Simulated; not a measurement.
**NaTbC: a trial structure relaxed**

Where does this trial cell of NaTbC go when cell and atoms are let free?

Method: DFT PBE, scalar-relativistic, plane waves, PAW; 4f electrons in the core of a trivalent norm-conserving potential.

1 further run of the same task is left out (it didn't finish).

## Step 1: The structure to begin with

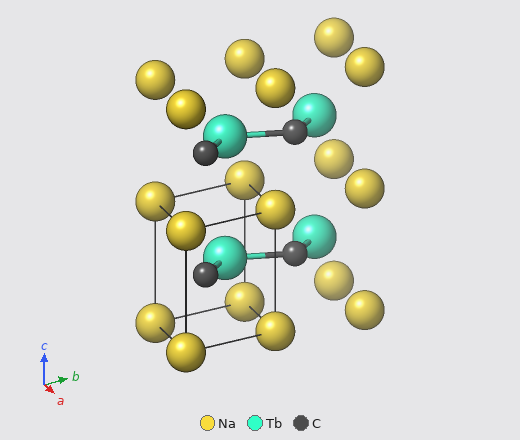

Start, viewed slightly off an axis; sodium yellow, terbium teal, carbon dark grey. 1×2×2 cells are drawn. Atoms on the faces are drawn again on the opposite ones.

Structure file:

```
CELL_PARAMETERS angstrom
4.07197 0.00000 0.00000
-2.03598 3.52643 0.00000
0.00000 0.00000 4.09118
ATOMIC_POSITIONS crystal
Na 0.00000 0.00000 0.00000
Tb 0.33333 0.66667 0.50000
C 0.66667 0.33333 0.50000
```

The cell is invented: species swapped into a database cell of YbPPt (P-6m2, No. 187), with Na on the Yb sites, C on the P sites and Tb on the Pt sites. The dimensions are guesses.

## Step 2: The guess as it stands, on a coarse mesh

File input.yaml:

```yaml
crystal:
  lattice:
    - [4.07196761, 0.0, 0.0]
    - [-2.03598381, 3.5264274, 0.0]
    - [0.0, 0.0, 4.09118109]
  atoms:
    - { symbol: Na, position: [0.0, 0.0, 0.0] }
    - { symbol: Tb, position: [0.33333333, 0.66666667, 0.5] }
    - { symbol: C, position: [0.66666667, 0.33333333, 0.5] }
basis:
  ecutwfc: 690
kpoints:
  mp_grid: { grid: [6, 6, 4] }
hamiltonian:
  xc: pbe
  pseudopotentials:
    kind: paw
    paw: { Tb: "pseudopotentials/pbe/nc/lanthanide_3plus/Tb.nc.paw" }
scf:
  occupations: { method: gaussian, width: 0.1 }
  lower_state_search: "off"
output:
  forces: true
  stress: true
  eigenvalues: true
```

On the command line:

```
$ dft run input.yaml --threads 1 --pin off --max-ram 2560MiB --backend cpu --events-out ev --progress --plain --runs-dir out
```

What it wrote, shortened:

```text
Warning: RAYON_NUM_THREADS=1 ignored (pool sized by the plan → 1); use --threads N
Tb: read from a norm-conserving record beside PAW files; such a site has no one-centre terms, and under a hybrid no exact exchange with its core (scaled_semilocal), whatever hamiltonian.pseudopotentials.frozen_core_exchange says
[...]
Pseudopotentials: kind: paw
Pseudopotential: Na, paw, valence charge 9, recommended cutoff 420 eV (normal), Na.paw
Pseudopotential: Tb, nc, valence charge 11, recommended cutoff 680.284656 eV (normal), <dir>
Pseudopotential: C, paw, valence charge 4, recommended cutoff 420 eV (normal), C.paw
Functional definition: PBE
[...]
Crystal: 3 atoms, lattice volume = 58.747 Å³
[...]
SCF converged after 10 iterations
Free energy (F): -2895.872695 eV
[...]
E sigma→0 (E₀):  -2895.867233 eV
Entropy (-TS):   -0.010924 eV (-3.641 meV/atom)
Fermi energy:    7.754234 eV
[...]
--- Forces (eV/Å), atoms counted from 1 ---
  atom   1  Na    -0.00000000    -0.00000000     0.00000000
  atom   2  Tb     0.00000000    -0.00000000     0.00000000
  atom   3  C      0.00000000     0.00000000     0.00000000
[...]
--- Stress (GPa, compression-positive) ---
        1.116674      -0.000000       0.000000
       -0.000000       1.116674       0.000000
        0.000000       0.000000       7.370490
  P = ⅓ Tr σ = 3.2013 GPa (32.013 kbar)
--- Band table (eV; the first three rows and the last of 21) ---
  k-point 0: bands = ["-44.6592", "-37.0779", "-16.6077", "-16.5887", "-16.5887", "-14.1006", "-13.7556", "-13.7556", "-1.3524", "6.0043", "6.0043", "6.2466", "8.1782", "11.2696", "11.9749", "11.9749"]
[...]
```

Wall time 4.6 s (1 thread of Arm Neoverse V1, shared host); peak memory 0.33 GiB.

The probe gives pressure 3.2 GPa, largest force 0.00 eV/Å, gap on this mesh none (metal). The coarse relaxation is skipped.

## Step 3: Full relaxation

Edit input.yaml of step 2 so:

```diff
@@ -12,3 +12,3 @@
 kpoints:
-  mp_grid: { grid: [6, 6, 4] }
+  mp_grid: { grid: [12, 12, 12] }
 hamiltonian:
@@ -20,3 +20,2 @@
   occupations: { method: gaussian, width: 0.1 }
-  lower_state_search: "off"
 output:
@@ -25 +24,6 @@
   eigenvalues: true
+relax:
+  adjacent_minimum: "off"
+  f_tol: 0.01
+  max_steps: 80
+  cell: { stress_tol: 0.05 }
```

On the command line:

```
$ dft run input.yaml --threads 1 --pin off --max-ram 2560MiB --backend cpu --events-out ev --progress --plain --runs-dir out
```

What it wrote:

```text
Warning: RAYON_NUM_THREADS=1 ignored (pool sized by the plan → 1); use --threads N
Tb: read from a norm-conserving record beside PAW files; such a site has no one-centre terms, and under a hybrid no exact exchange with its core (scaled_semilocal), whatever hamiltonian.pseudopotentials.frozen_core_exchange says
Engine: dft, aarch64-unknown-linux-gnu
Pseudopotentials: kind: paw
Pseudopotential: Na, paw, valence charge 9, recommended cutoff 420 eV (normal), Na.paw
Pseudopotential: Tb, nc, valence charge 11, recommended cutoff 680.284656 eV (normal), <dir>
Pseudopotential: C, paw, valence charge 4, recommended cutoff 420 eV (normal), C.paw
Functional definition: PBE
  parameter kappa = 0.804
  parameter beta = 0.06672455060314922
  exchange = pbe_x(kappa = kappa, mu = beta*pi^2/3)
  correlation = pbe_c(beta = beta)
Crystal: 3 atoms, lattice volume = 58.747 Å³
Basis set: ecut = 690 eV, 2423 PW (Γ), exchange–correlation on 72×72×72 points (8 copies of the dense FFT grid, shifted against one another)
Bands: 16, of which v1, the nominal top of the filled ones, is band 12 counted from 1 (11 counted from 0)
Symmetry: 12 space group operations
Space group: P-6m2 (ITA 187), of the structure as read, at distance tolerance 3.9e-5 Å
k-points: 133 of 1728 (time reversal used)
Non-local potential: Na, projectors of the file, l = 0: 3, l = 1: 2, l = 2: 1
Non-local potential: Tb, projectors of the file, l = 0: 2, l = 1: 2, l = 2: 2, l = 3: 1
Non-local potential: C, projectors of the file, l = 0: 2, l = 1: 2, l = 2: 1
PAW form: soft (Blöchl's): semilocal exchange-correlation on the pseudo side does not see the compensation charge
PAW one-centre angular grid: Na, 110 points (default); XC on 64 Gauss nodes
PAW one-centre angular grid: C, 110 points (default); XC on 64 Gauss nodes
Initial density: superposition of atomic densities (chi_scale 0.1, normalization cell, long waves kept (reshape's long-wave potential 0.00 eV rms))
Initial wavefunctions: pseudopotential atomic-orbital guess
Functional: x = pbe(κ = 0.804, μ = 0.2195149727645171), c = pbe(β = 0.06672455060314922)
SCF iter   1: F=—  HF=-2897.131889 eV  |F-HF|=—  |Δ(HF+E_count)|=         —  Δρ=7.44e-2  dr2=6.67e0  ethr=3.10e-3  ⟨swp⟩=6.5  Hψ=10668  notcnv=0
preconditioner: auto → none  [metal: Δε(μ)=0.043 eV  Ē_g=6.793 eV  σ=0.100 eV  W_gap=0.24  n_scr=8 (ndim 8)  ℏωp=13.7 eV  f_vac=0.000  D(μ)=0.15/eV (n_scr^D=0)  sad-step TF]
SCF iter   2: F=—  HF=-2896.384303 eV  |F-HF|=—  |Δ(HF+E_count)|=   7.48e-1  Δρ=4.88e-2  dr2=3.17e0  ethr=3.10e-3  ⟨swp⟩=2.5  Hψ=4647  notcnv=0
SCF iter   3: F=—  HF=-2895.903972 eV  |F-HF|=—  |Δ(HF+E_count)|=   4.80e-1  Δρ=1.79e-2  dr2=2.97e-1  ethr=3.10e-3  ⟨swp⟩=3.0  Hψ=3777  notcnv=0
SCF iter   4: F=—  HF=-2895.846470 eV  |F-HF|=—  |Δ(HF+E_count)|=   5.75e-2  Δρ=5.39e-3  dr2=2.42e-2  ethr=1.24e-3  ⟨swp⟩=2.1  Hψ=3873  notcnv=0
SCF iter   5: F=—  HF=-2895.846457 eV  |F-HF|=—  |Δ(HF+E_count)|=   1.35e-5  Δρ=2.99e-3  dr2=1.23e-2  ethr=1.01e-4  ⟨swp⟩=2.4  Hψ=3261  notcnv=0
SCF iter   6: F=—  HF=-2895.844622 eV  |F-HF|=—  |Δ(HF+E_count)|=   1.83e-3  Δρ=8.47e-4  dr2=9.43e-4  ethr=5.12e-5  ⟨swp⟩=1.3  Hψ=2189  notcnv=0
SCF iter   7: F=—  HF=-2895.844463 eV  |F-HF|=—  |Δ(HF+E_count)|=   1.59e-4  Δρ=1.97e-4  dr2=4.74e-5  ethr=3.93e-6  ⟨swp⟩=1.8  Hψ=2332  notcnv=0
SCF iter   8: F=—  HF=-2895.844475 eV  |F-HF|=—  |Δ(HF+E_count)|=   1.17e-5  Δρ=2.26e-5  dr2=5.22e-7  ethr=1.97e-7  ⟨swp⟩=1.9  Hψ=2573  notcnv=0
SCF iter   9: F=-2895.844475 eV  HF=-2895.844475 eV  |F-HF|=8.82e-9  |Δ(HF+E_count)|=   1.47e-8  Δρ=6.02e-6  dr2=1.85e-8  ethr=4.17e-10  ⟨swp⟩=7.4  Hψ=10602  notcnv=0
SCF 1 converged in 9 iterations: F = -2895.844475 eV  dr2 = 1.85e-8
relax step   1: F+E_penalty+E_count = -2895.84447472 eV  Δ(F+E_penalty+E_count) = +0.000e0 eV  max|allowed force component| = 4.102e-16 eV/Å  Δτ_max = 0.0000 Å  P = +3.584 GPa  Ω = 58.747 Å³  (9 SCF iters, dr2 threshold 1.00e-7 eV, accepted)
Crystal: 3 atoms, lattice volume = 62.111 Å³
Basis set: ecut = 690 eV, 2545 PW (Γ), exchange–correlation on 72×72×72 points (8 copies of the dense FFT grid, shifted against one another)
Initial density: handed on by an earlier stage of this run
Initial wavefunctions: those handed on with the density
iter 1 solved again at ethr=6.54e-5 eV; its pass at ethr=3.10e-3 eV (dr2=1.57e-2 eV) is discarded
SCF iter   1: F=—  HF=-2895.961086 eV  |F-HF|=—  |Δ(HF+E_count)|=         —  Δρ=3.72e-3  dr2=1.56e-2  ethr=6.54e-5  ⟨swp⟩=1.9  Hψ=15553  notcnv=0
preconditioner: auto → Kerker (q_TF=auto, 2.328 Å⁻¹)  [metal: Δε(μ)=0.003 eV  Ē_g=5.804 eV  σ=0.100 eV  W_gap=0.02  n_scr=20 (ndim 8)  ℏωp=13.3 eV  f_vac=0.000  D(μ)=2.86/eV (n_scr^D=20)]
SCF iter   2: F=—  HF=-2895.959251 eV  |F-HF|=—  |Δ(HF+E_count)|=   1.83e-3  Δρ=1.69e-3  dr2=2.82e-3  ethr=6.49e-5  ⟨swp⟩=2.0  Hψ=2401  notcnv=0
SCF iter   3: F=—  HF=-2895.958987 eV  |F-HF|=—  |Δ(HF+E_count)|=   2.64e-4  Δρ=1.01e-3  dr2=1.42e-3  ethr=1.18e-5  ⟨swp⟩=1.7  Hψ=2287  notcnv=0
SCF iter   4: F=—  HF=-2895.958661 eV  |F-HF|=—  |Δ(HF+E_count)|=   3.25e-4  Δρ=3.14e-4  dr2=7.25e-5  ethr=5.90e-6  ⟨swp⟩=2.0  Hψ=2615  notcnv=0
SCF iter   5: F=—  HF=-2895.958631 eV  |F-HF|=—  |Δ(HF+E_count)|=   3.04e-5  Δρ=8.29e-5  dr2=5.03e-6  ethr=3.02e-7  ⟨swp⟩=2.5  Hψ=3047  notcnv=0
SCF iter   6: F=—  HF=-2895.958631 eV  |F-HF|=—  |Δ(HF+E_count)|=   2.17e-7  Δρ=3.44e-5  dr2=1.06e-6  ethr=2.10e-8  ⟨swp⟩=2.2  Hψ=3512  notcnv=0
SCF iter   7: F=-2895.958631 eV  HF=-2895.958631 eV  |F-HF|=1.67e-7  |Δ(HF+E_count)|=   1.60e-8  Δρ=1.54e-5  dr2=2.56e-7  ethr=1.25e-9  ⟨swp⟩=6.2  Hψ=10005  notcnv=0
SCF 2 converged in 7 iterations: F = -2895.958631 eV  dr2 = 2.56e-7
relax step   2: F+E_penalty+E_count = -2895.95863086 eV  Δ(F+E_penalty+E_count) = -1.142e-1 eV  max|allowed force component| = 1.511e-16 eV/Å  Δτ_max = 0.0000 Å  P = +1.475 GPa  Ω = 62.111 Å³  energy of the carried Pulay correction = -1.272e-4 eV  (7 SCF iters, dr2 threshold 3.00e-7 eV, accepted)
Crystal: 3 atoms, lattice volume = 64.304 Å³
Basis set: ecut = 690 eV, 2605 PW (Γ), exchange–correlation on 72×72×72 points (8 copies of the dense FFT grid, shifted against one another)
iter 1 solved again at ethr=1.05e-5 eV; its pass at ethr=3.10e-3 eV (dr2=2.52e-3 eV) is discarded
SCF iter   1: F=—  HF=-2896.039110 eV  |F-HF|=—  |Δ(HF+E_count)|=         —  Δρ=2.00e-3  dr2=2.53e-3  ethr=1.05e-5  ⟨swp⟩=2.8  Hψ=17009  notcnv=0
preconditioner: auto → Kerker (q_TF=auto, 2.315 Å⁻¹)  [metal: Δε(μ)=0.011 eV  Ē_g=5.782 eV  σ=0.100 eV  W_gap=0.06  n_scr=20 (ndim 8)  ℏωp=13.1 eV  f_vac=0.000  D(μ)=2.97/eV (n_scr^D=22)]
SCF iter   2: F=—  HF=-2896.039076 eV  |F-HF|=—  |Δ(HF+E_count)|=   3.35e-5  Δρ=1.21e-3  dr2=1.25e-3  ethr=1.05e-5  ⟨swp⟩=1.4  Hψ=2192  notcnv=0
SCF iter   3: F=—  HF=-2896.038993 eV  |F-HF|=—  |Δ(HF+E_count)|=   8.37e-5  Δρ=5.89e-4  dr2=3.56e-4  ethr=5.21e-6  ⟨swp⟩=2.1  Hψ=2619  notcnv=0
SCF iter   4: F=—  HF=-2896.038930 eV  |F-HF|=—  |Δ(HF+E_count)|=   6.25e-5  Δρ=2.17e-4  dr2=4.81e-5  ethr=1.48e-6  ⟨swp⟩=2.6  Hψ=2744  notcnv=0
SCF iter   5: F=—  HF=-2896.038855 eV  |F-HF|=—  |Δ(HF+E_count)|=   7.48e-5  Δρ=4.58e-5  dr2=1.59e-6  ethr=2.00e-7  ⟨swp⟩=2.1  Hψ=2585  notcnv=0
SCF iter   6: F=-2896.038856 eV  HF=-2896.038856 eV  |F-HF|=2.75e-8  |Δ(HF+E_count)|=   5.17e-7  Δρ=1.53e-5  dr2=2.68e-7  ethr=1.25e-9  ⟨swp⟩=7.0  Hψ=10582  notcnv=0
SCF 3 converged in 6 iterations: F = -2896.038856 eV  dr2 = 2.68e-7
relax step   3: F+E_penalty+E_count = -2896.03885586 eV  Δ(F+E_penalty+E_count) = -8.023e-2 eV  max|allowed force component| = 8.018e-17 eV/Å  Δτ_max = 0.0000 Å  P = +1.034 GPa  Ω = 64.304 Å³  energy of the carried Pulay correction = -2.000e-4 eV  (6 SCF iters, dr2 threshold 3.00e-7 eV, accepted)
[... from here on, the SCF cycles and remarks between the steps are left out ...]
relax step   4: F+E_penalty+E_count = -2896.09422756 eV  Δ(F+E_penalty+E_count) = -5.537e-2 eV  max|allowed force component| = 2.390e-16 eV/Å  Δτ_max = 0.0000 Å  P = +0.763 GPa  Ω = 66.424 Å³  energy of the carried Pulay correction = -2.663e-4 eV  (6 SCF iters, dr2 threshold 3.00e-7 eV, accepted)
relax step   5: F+E_penalty+E_count = -2896.12843899 eV  Δ(F+E_penalty+E_count) = -3.421e-2 eV  max|allowed force component| = 3.793e-16 eV/Å  Δτ_max = 0.0000 Å  P = +0.295 GPa  Ω = 68.725 Å³  energy of the carried Pulay correction = -3.359e-4 eV  (6 SCF iters, dr2 threshold 3.00e-7 eV, accepted)
relax step   6: F+E_penalty+E_count = -2896.13934411 eV  Δ(F+E_penalty+E_count) = -1.091e-2 eV  max|allowed force component| = 2.421e-16 eV/Å  Δτ_max = 0.0000 Å  P = +0.467 GPa  Ω = 70.424 Å³  energy of the carried Pulay correction = -3.801e-4 eV  (7 SCF iters, dr2 threshold 3.00e-7 eV, accepted)
relax step   7: F+E_penalty+E_count = -2896.14051962 eV  Δ(F+E_penalty+E_count) = -1.176e-3 eV  max|allowed force component| = 4.780e-16 eV/Å  Δτ_max = 0.0000 Å  P = -0.067 GPa  Ω = 70.889 Å³  energy of the carried Pulay correction = -3.982e-4 eV  (6 SCF iters, dr2 threshold 3.00e-7 eV, accepted)
relax step   8: F+E_penalty+E_count = -2896.14054831 eV  Δ(F+E_penalty+E_count) = -2.869e-5 eV  max|allowed force component| = 9.869e-17 eV/Å  Δτ_max = 0.0000 Å  P = -0.000 GPa  Ω = 70.836 Å³  energy of the carried Pulay correction = -3.961e-4 eV  (5 SCF iters, dr2 threshold 2.56e-8 eV, accepted)
relax step   9: F+E_penalty+E_count = -2896.16723633 eV  Δ(F+E_penalty+E_count) = -2.669e-2 eV  max|allowed force component| = 1.234e-16 eV/Å  Δτ_max = 0.0000 Å  P = +0.446 GPa  Ω = 70.836 Å³  stress off target by 1.09e0 GPa  SCF on the basis re-selected at this cell (its energy is not comparable with the rows above)  (8 SCF iters)
relax step  10: F+E_penalty+E_count = -2896.17661609 eV  Δ(F+E_penalty+E_count) = -9.380e-3 eV  max|allowed force component| = 2.668e-16 eV/Å  Δτ_max = 0.0000 Å  P = +0.159 GPa  Ω = 72.745 Å³  energy of the carried Pulay correction = -7.461e-5 eV  (7 SCF iters, dr2 threshold 3.00e-7 eV, accepted)
relax step  11: F+E_penalty+E_count = -2896.17868315 eV  Δ(F+E_penalty+E_count) = -2.067e-3 eV  max|allowed force component| = 4.117e-16 eV/Å  Δτ_max = 0.0000 Å  P = +0.002 GPa  Ω = 73.932 Å³  energy of the carried Pulay correction = -1.397e-4 eV  (6 SCF iters, dr2 threshold 3.00e-7 eV, accepted)
relax step  12: F+E_penalty+E_count = -2896.17889463 eV  Δ(F+E_penalty+E_count) = -2.115e-4 eV  max|allowed force component| = 2.668e-16 eV/Å  Δτ_max = 0.0000 Å  P = +0.002 GPa  Ω = 74.254 Å³  energy of the carried Pulay correction = -1.601e-4 eV  (6 SCF iters, dr2 threshold 3.26e-8 eV, accepted)
relax step  13: F+E_penalty+E_count = -2896.17892065 eV  Δ(F+E_penalty+E_count) = -2.602e-5 eV  max|allowed force component| = 4.364e-16 eV/Å  Δτ_max = 0.0000 Å  P = -0.000 GPa  Ω = 74.444 Å³  energy of the carried Pulay correction = -1.728e-4 eV  (9 SCF iters, accepted)
Basis set: ecut = 690 eV, 3113 PW (Γ), exchange–correlation on 72×72×96 points (8 copies of the dense FFT grid, shifted against one another)
iter 1 solved again at ethr=1.12e-7 eV; its pass at ethr=3.10e-3 eV (dr2=2.68e-5 eV) is discarded
SCF iter   1: F=—  HF=-2896.179229 eV  |F-HF|=—  |Δ(HF+E_count)|=         —  Δρ=9.03e-5  dr2=2.99e-7  ethr=1.12e-7  ⟨swp⟩=5.0  Hψ=17360  notcnv=0
preconditioner: auto → Kerker (q_TF=auto, 2.259 Å⁻¹)  [metal: Δε(μ)=0.003 eV  Ē_g=5.594 eV  σ=0.100 eV  W_gap=0.02  n_scr=20 (ndim 8)  ℏωp=12.2 eV  f_vac=0.000  D(μ)=3.31/eV (n_scr^D=22)]
SCF iter   2: F=—  HF=-2896.179288 eV  |F-HF|=—  |Δ(HF+E_count)|=   5.94e-5  Δρ=4.63e-5  dr2=7.56e-8  ethr=1.25e-9  ⟨swp⟩=2.4  Hψ=3496  notcnv=0
SCF iter   3: F=—  HF=-2896.179301 eV  |F-HF|=—  |Δ(HF+E_count)|=   1.30e-5  Δρ=7.09e-6  dr2=2.68e-8  ethr=3.15e-10  ⟨swp⟩=2.6  Hψ=3843  notcnv=0
SCF iter   4: F=—  HF=-2896.179301 eV  |F-HF|=—  |Δ(HF+E_count)|=   1.50e-7  Δρ=9.74e-7  dr2=5.89e-10  ethr=1.12e-10  ⟨swp⟩=2.2  Hψ=2659  notcnv=0
SCF iter   5: F=—  HF=-2896.179301 eV  |F-HF|=—  |Δ(HF+E_count)|=  6.68e-10  Δρ=3.21e-7  dr2=1.33e-10  ethr=2.46e-12  ⟨swp⟩=2.6  Hψ=3299  notcnv=0
SCF iter   6: F=-2896.179301 eV  HF=-2896.179301 eV  |F-HF|=1.91e-11  |Δ(HF+E_count)|=  1.09e-11  Δρ=1.48e-7  dr2=1.70e-11  ethr=1.00e-12  ⟨swp⟩=6.2  Hψ=9913  notcnv=0
SCF 14 converged in 6 iterations: F = -2896.179301 eV  dr2 = 1.70e-11
relax step  14: F+E_penalty+E_count = -2896.17930112 eV  Δ(F+E_penalty+E_count) = -3.805e-4 eV  max|allowed force component| = 5.366e-16 eV/Å  Δτ_max = 0.0000 Å  P = +0.007 GPa  Ω = 74.444 Å³  stress off target by 2.58e-2 GPa  SCF on the basis re-selected at this cell (its energy is not comparable with the rows above)  (6 SCF iters)
basis re-selected at this cell: Δ(F+E_penalty+E_count) = -3.805e-4 eV, ΔP = +0.007 GPa vs the last step (what re-selecting the basis moved, of the pressure what is left beyond the Pulay correction that the steps carried, after the strain that the cell walked since its last selection, with what the two solves' SCF thresholds leave and, on support functions, any second-order correction that the steps lacked; it is no measure of the basis error at this ecutwfc). The dense FFT grid was sized anew with the basis: this SCF ran on 36×36×48 points, the steps before it on 36×36×45, so part of this shift can come from that change (see relax.cell in the input reference). This SCF's stress stands 2.58e-2 GPa from its target on what of the cell is left free (relax.cell.stress_tol is 5.00e-2 GPa) and its largest allowed force component is 5.37e-16 eV/Å (relax.f_tol is 1.00e-2 eV/Å): within both
SCF converged after 6 iterations
Free energy (F): -2896.179301 eV
Harris-Foulkes:  -2896.179301 eV  (|F-HF|=1.91e-11)
Internal energy: -2896.162733 eV  (E = F + TS)
E sigma→0 (E₀):  -2896.171017 eV
Entropy (-TS):   -0.016568 eV (-5.523 meV/atom)
Fermi energy:    5.748583 eV
--- Per-component energies (eV) ---
  E_band       = -362.016585
  E_kinetic    = 485.797429
  E_local      = -2121.946239  (includes V_loc(G=0)·N_el)
  E_nonlocal   = 174.473761
  E_hartree    = 725.106334
  E_xc         = -379.154154
  E_vxc        = -305.261653  (∫ρ·V_xc dr)
  E_paw        = -361.403178  (= ΣΔE_a)
  E_vpaw       = -45.292512  (= ΣTr[D̂ρ^β])
  E_aug_tail   = 0.000003  (compensation charges beyond the density's cutoff)
  E_ewald      = -1419.036689
  E_smearing   = -0.016568  (= −TS)
  E_closure    = 0.000000  (closes the sum)
  Σ components = -2896.179301   (vs F -2896.179301, Δ=0.00e0)
--- Forces (eV/Å), atoms counted from 1 ---
  atom   1  Na    -0.00000000    -0.00000000     0.00000000
  atom   2  Tb    -0.00000000    -0.00000000     0.00000000
  atom   3  C      0.00000000     0.00000000     0.00000000
  max |Σ_I F_I| component: 1.67e-16 eV/Å
--- Stress (GPa, compression-positive) ---
       -0.002576       0.000000       0.000000
        0.000000      -0.002576       0.000000
        0.000000       0.000000       0.025772
  P = ⅓ Tr σ = 0.0069 GPa (0.069 kbar)
--- Band table (eV; the first three rows and the last of 133) ---
  k-point 0: bands = ["-47.1268", "-39.1701", "-19.0455", "-19.0454", "-19.0454", "-16.2742", "-15.7942", "-15.7942", "-3.3221", "3.7744", "4.0131", "4.0131", "5.0308", "9.6994", "9.6994", "9.9999"]
  k-point 1: bands = ["-47.1268", "-39.1701", "-19.0453", "-19.0453", "-19.0453", "-16.2748", "-15.7942", "-15.7942", "-3.3182", "3.7231", "4.0138", "4.0138", "5.1276", "9.6782", "9.6782", "10.0026"]
  k-point 2: bands = ["-47.1268", "-39.1701", "-19.0453", "-19.0453", "-19.0450", "-16.2764", "-15.7942", "-15.7942", "-3.3076", "3.6051", "4.0155", "4.0155", "5.3834", "9.6221", "9.6221", "9.9793"]
  k-point 132: bands = ["-47.1263", "-39.1573", "-19.0561", "-19.0545", "-19.0425", "-16.2450", "-16.0598", "-15.9661", "-2.0081", "4.0362", "4.5529", "5.6429", "6.4397", "7.7298", "7.9390", "8.3168"]
--- Relaxed structure (12 steps of the walk, 12 accepted, 2 SCFs on fresh bases) ---
  F+E_penalty+E_count = -2896.17930112 eV   max|allowed force component| = 5.366e-16 eV/Å   (the final SCF, on the basis selected at the relaxed cell)
  cell:  # Å, volume = 74.4442 Å³
    - [3.9987045827269725, 2.8348128115785315e-9, 0.0]
    - [-1.999352293818506, 3.4629797494534054, 0.0]
    - [0.0, 0.0, 5.376025303686256]
  atoms:
    - { symbol: Na, position: [2.718378560735248e-32, 3.818139072767662e-32, 0.0] }
    - { symbol: Tb, position: [0.33333333333333326, 0.6666666666666665, 0.49999999999999994] }
    - { symbol: C, position: [0.6666666666666666, 0.3333333333333333, 0.49999999999999994] }
```

Wall time 7.5 min (1 thread of Arm Neoverse V1, shared host); peak memory 0.57 GiB.

Relaxation path:

| step | energy from step 1 (eV/cell) | largest force component (eV/Å) | pressure (GPa) | volume (Å³) |
| --- | --- | --- | --- | --- |
| 1 | 0.0000 | 0.0000 | 3.58 | 58.75 |
| 2 | -0.1142 | 0.0000 | 1.48 | 62.11 |
| 3 | -0.1944 | 0.0000 | 1.03 | 64.30 |
| 4 | -0.2498 | 0.0000 | 0.76 | 66.42 |
| 5 | -0.2840 | 0.0000 | 0.30 | 68.72 |
| 6 | -0.2949 | 0.0000 | 0.47 | 70.42 |
| 7 | -0.2960 | 0.0000 | -0.07 | 70.89 |
| 8 | -0.2961 | 0.0000 | 0.00 | 70.84 |
| 9 | -0.3228 | 0.0000 | 0.45 | 70.84 |
| 10 | -0.3321 | 0.0000 | 0.16 | 72.74 |
| 11 | -0.3342 | 0.0000 | 0.00 | 73.93 |
| 12 | -0.3344 | 0.0000 | 0.00 | 74.25 |
| 13 | -0.3344 | 0.0000 | 0.00 | 74.44 |
| 14 | -0.3348 | 0.0000 | 0.01 | 74.44 |

Step 1 is the start. Steps 9, 14 each repeat the geometry before them on a plane-wave basis chosen anew, so the energy can jump there without any move.

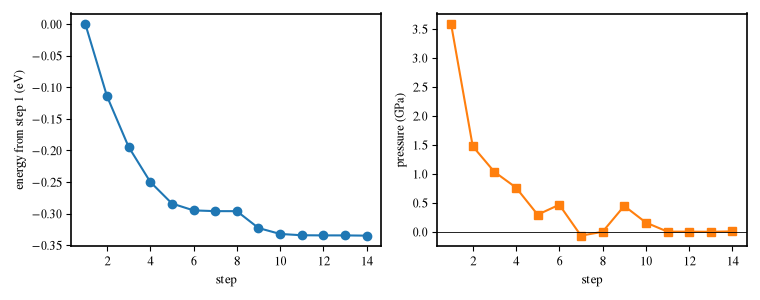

Energy and pressure along the relaxation.

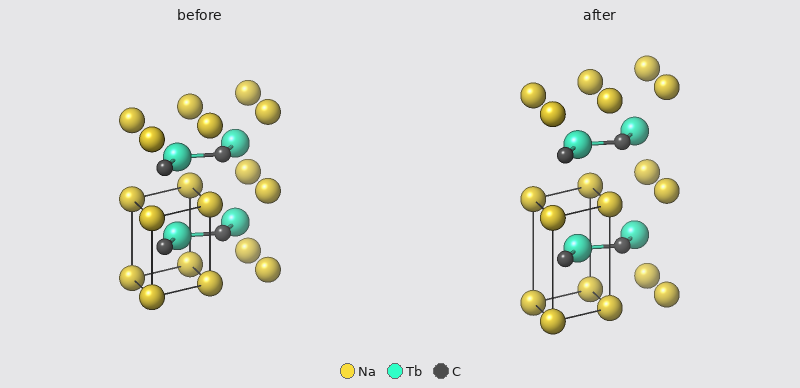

Before and after, at one scale.

|  | before | after | change |
| --- | --- | --- | --- |
| a (Å) | 4.072 | 3.999 | -1.8 % |
| b (Å) | 4.072 | 3.999 | -1.8 % |
| c (Å) | 4.091 | 5.376 | +31.4 % |
| volume (Å³/atom) | 19.58 | 24.81 | +26.7 % |
| shortest distance (Å) | 2.351 | 2.309 | -1.8 % |
| space group (0.01 Å) | P-6m2 | P-6m2 | same |

Forces and stress were held to the start's 12 operations: a distortion of lower symmetry was not tested.

(Continued in part 2 of 2.)
